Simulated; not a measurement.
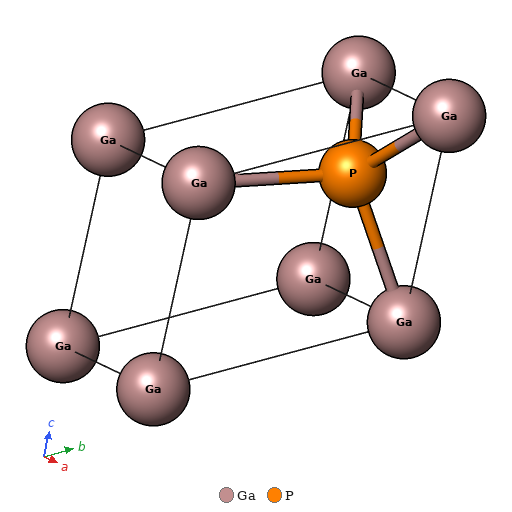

System: GaP, space group F-43m (No. 216). The picture shows the cell.

Structure:
```xyz
2
Lattice="0.0000 2.7252 2.7252 2.7252 0.0000 2.7252 2.7252 2.7252 0.0000" Properties=species:S:1:pos:R:3 pbc="T T T"
Ga    0.0000    0.0000    0.0000
P     4.0879    4.0879    4.0879
```

Calculation: plane-wave DFT, collinear spins; elastic constants in Voigt order on the axes of the given cell. Level: revPBE with D3(BJ)+ATM, collinear spin. The state reached is without moments.

- k mesh: 5×5×5
- occupations: Gaussian
- smearing width: 0.01 eV
- potentials: JTH PAW
- wave cutoff: 3600 eV
- density cutoff: 14400 eV
- program settings: xc grid level 2, xc grid task forces

Describe the result: the sound velocities against the direction of travel in the xy and xz planes, from the elastic constants and the density.

Along x the longitudinal wave runs at 5.63 km/s and the transverse ones at 4.05 and 4.05 km/s, the same along y and z; along x + y they run at 6.27, 4.05 and 2.97 km/s (density 4.13 g/cm³). Over all directions E runs from 95 to 160 GPa, a ratio of 1.68. E is 95 GPa along x, y and z alike, and 160 GPa along the body diagonal x + y + z. The Hill averages are K = 82 GPa and G = 53 GPa; K/G = 1.56.

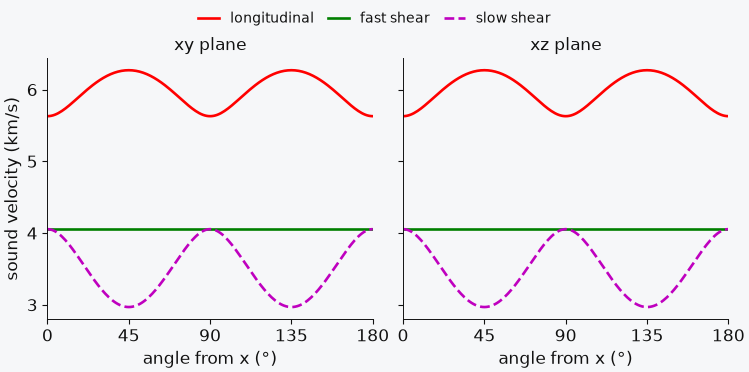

Caveats: the functional was run on potentials made for another functional.

The run behind this (2 atoms in its input) took 2.5 min (wall time) on one thread of Intel Xeon Platinum 8581C (Emerald Rapids), with a peak memory of 1.4 GiB. Command: `dft run input.yaml --threads 1 --pin off --max-ram 2560MiB --backend cpu --events-out ev --progress --plain --runs-dir out`. The host was shared with other jobs. The program was a development build.
